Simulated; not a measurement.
# Relaxation around Mn on the Ge site in Ge₃N₄

Mn on the Ge site in Ge₃N₄, a crystal with space group P6₃/m: neutral, in a supercell of 56 atoms whose total spin moment was set to 1 μB. The atoms were relaxed with PBEsol.

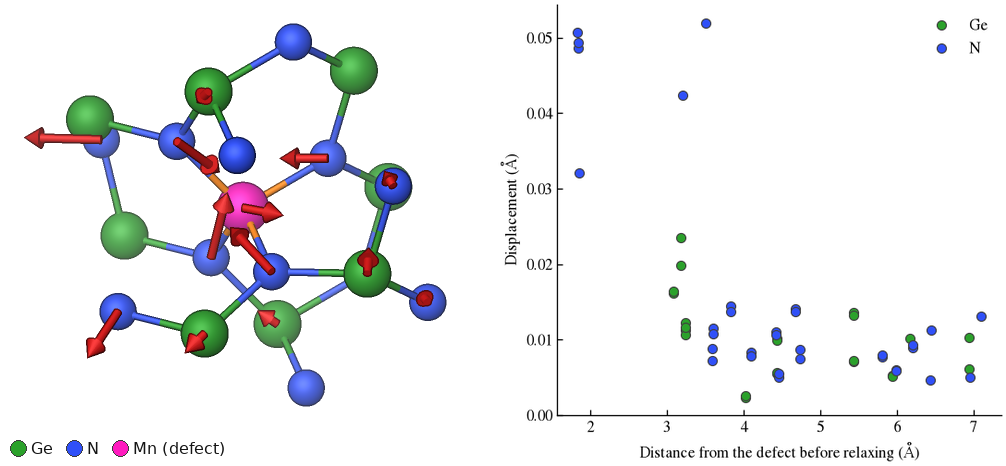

Left: the surroundings of the defect before relaxing, with arrows 29 times as long as the displacements. Right: how far each other atom moves.

The nearest neighbours of the Mn atom are four N. Their distance from it shrinks from 1.84 to 1.80 Å on average. The largest displacement of another atom is 0.05 Å; beyond 4.0 Å, half the shortest distance between a defect and its periodic image, no atom moves by more than 0.02 Å.

The run (relaxation of atoms, PBEsol, spin-polarised, MnGe23N32, 56 atoms, k-mesh 1×1×1, cutoff 420 eV) took 2.6 min on 4 threads of Intel Xeon Platinum 8223CL at 3.00GHz (Skylake/Cascade Lake), shared host.
